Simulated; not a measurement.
# Magnons of MnPt₃

MnPt₃ in the cubic space group Pm3̄m, a = 3.900 Å. Magnons computed with LDA, from exchange couplings between the atomic moments.

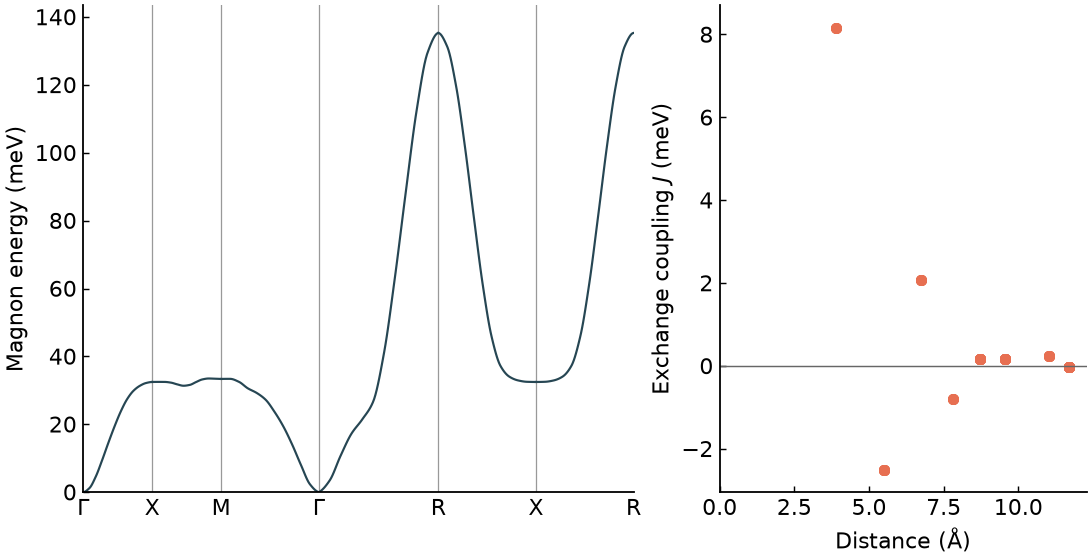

The order computed is ferromagnetic, with moments of 3.64 μB on Mn. It is the lowest of the few orders that were tried for this material, which needn't be the order found in nature. The one branch reaches up to 135.3 meV, at R. From Γ towards X the energy starts as the square of the wavevector, as it should in a ferromagnet. The right-hand panel shows the strongest couplings. The largest, 8.2 meV between Mn atoms 3.90 Å apart, favours parallel moments. Energies are minus the sum of J e·e′ over all pairs, each counted twice, with unit vectors e. The energy of a magnon is set by couplings divided by the moment that turns. Here that is 4.1 μB an atom, more than the 3.6 μB inside the region counted as the atom: part of the spin density lies outside it. Spin–orbit coupling, which would open a small gap at Γ, and the damping by electron–hole excitations are left out. In a metal that damping can wash out the upper part of the spectrum.

Cost of the run (SCF, exchange couplings and bands, from a saved state, LDA, spin-polarised, MnPt3, 4 atoms, k-mesh 12×12×12, cutoff 420 eV): 18 min of wall time on 2 threads of Arm Neoverse V1, shared host. The earlier runs whose files it reads are not counted.
